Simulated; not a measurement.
# Band structure of TiO₂ by PBEsol and r²SCAN

TiO₂, tetragonal, space group I4₁/amd (No. 141), a = 3.770 Å and c = 9.557 Å. The same cell and path were run with PBEsol and r²SCAN. Each set has its zero at its own valence-band top.

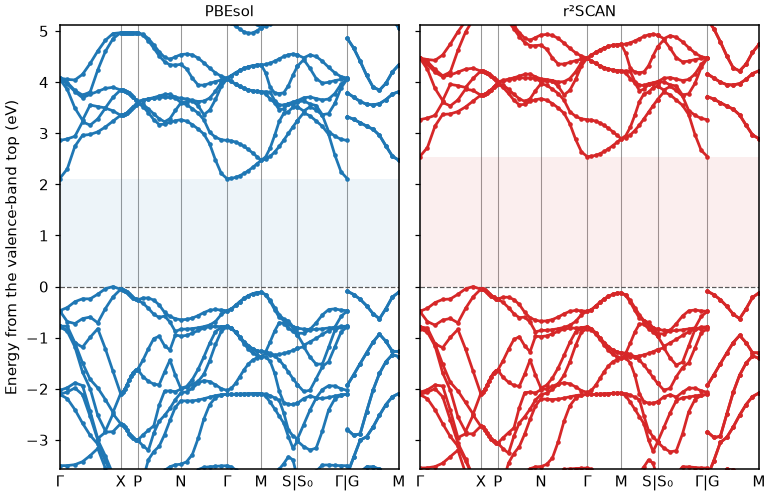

| functional | gap on the path (eV) | smallest vertical gap (eV) | valence top | conduction bottom |
| --- | --- | --- | --- | --- |
| PBEsol | 2.11 | 2.45 | between X and Γ (about 12 % of the way from X) | Γ |
| r²SCAN | 2.54 | 2.89 | between X and Γ (about 12 % of the way from X) | Γ |

r²SCAN gives the widest gap on this path, 2.54 eV, and PBEsol the narrowest, 2.11 eV: 0.43 eV apart. Both band edges stay at the same points.

Unless a measurement is named, the values are calculated.

Measured cost of the runs behind these results (SCF, dense-mesh levels and bands, from a saved state, TiO2, 6 atoms, k-mesh 6×6×6, cutoff 600 eV, dense mesh 6×6×6), all on 8 threads of Arm Neoverse V2, shared host:

| level | wall time |
| --- | --- |
| PBEsol | 2.7 s |
| r2SCAN | 4.1 s |

Each time is that of one step. Some steps read the files of earlier runs, which need not all be listed here.
